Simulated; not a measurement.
System: Hf2BIr6.

Space group P4/mmm; the calculation finds a residual pressure of about −4 GPa at this fixed cell. The cell comes from a database of computed structures, not from a measurement.

```
CELL_PARAMETERS angstrom
4.06872 0.00000 0.00000
0.00000 4.06872 0.00000
0.00000 0.00000 7.95181
ATOMIC_POSITIONS crystal
Hf 0.00000 0.00000 0.73623
Hf 0.00000 0.00000 0.26377
B 0.50000 0.50000 0.00000
Ir 0.00000 0.50000 0.00000
Ir 0.00000 0.50000 0.50000
Ir 0.50000 0.50000 0.73927
Ir 0.50000 0.50000 0.26073
Ir 0.50000 0.00000 0.00000
Ir 0.50000 0.00000 0.50000
```

Level of theory: DFT PBEsol, scalar-relativistic, plane waves, PAW.

### Predict the deformation density (crystal less neutral atoms): where will charge gather?

B–Ir (2.03 Å): Δρ is +0.07 e/Å³ at the midpoint (close to a masked core, so read it with care). Hf–Ir (2.77 Å): Δρ is +0.04 e/Å³ at the midpoint. Ir–Ir (2.79 Å): Δρ is +0.05 e/Å³ at the midpoint. Over the whole cell, outside the masked cores, the largest gain, 0.12 e/Å³, lies 0.9 Å from a boron nucleus and 1.1 Å from an iridium one, and the largest loss lies at the edge of the masked core of Ir. The rearranged charge, half the integral of |Δρ|, is about 0.22 e an atom. Bader charges: Hf +1.81, B +0.20 and Ir −0.67 to −0.60 e. Among metals such charges hang on how the charge between the atoms is shared out.

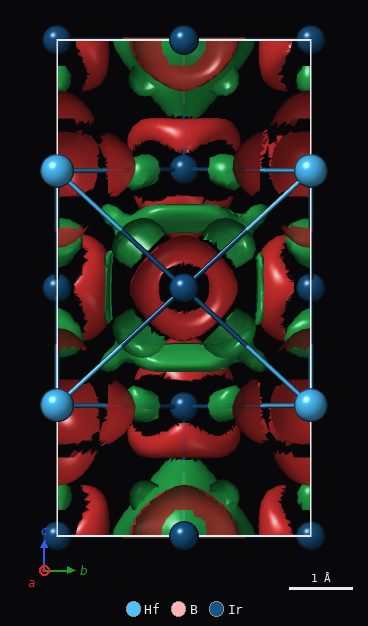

Computed deformation density: green surfaces at +0.04 and red ones at −0.04 e/Å³, in the conventional cell seen along the a axis (the regions close to the nuclei are left out).

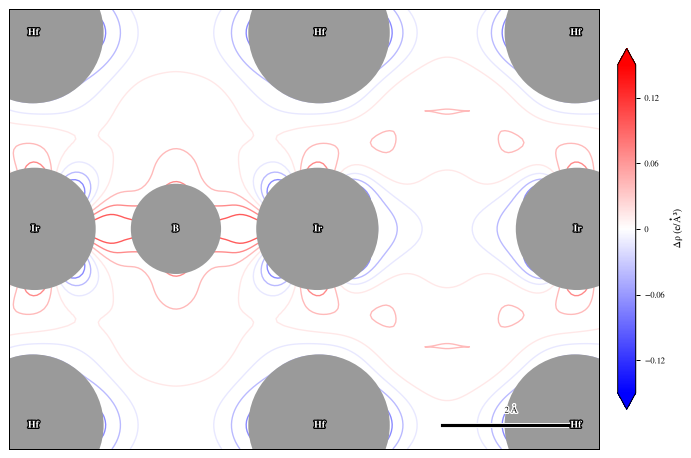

Computed deformation density: a map on the (110) plane of the conventional cell, with grey discs over the atomic cores.

Cores are masked to 1.0 Å (Hf), 0.7 Å (B) and 0.9 Å (Ir).

In a PAW calculation such maps are meaningful between the atoms, not at the nuclei.

Cost: the run behind this (9 atoms in its input) took 47 s on 2 threads of Arm Neoverse V2, with a peak memory of 0.71 GiB. Launch command: `dft run input.yaml --threads 2 --pin off --max-ram 4096MiB --backend cpu --events-out ev --progress --plain --runs-dir out`. The host was shared with other jobs. The program was a development build.
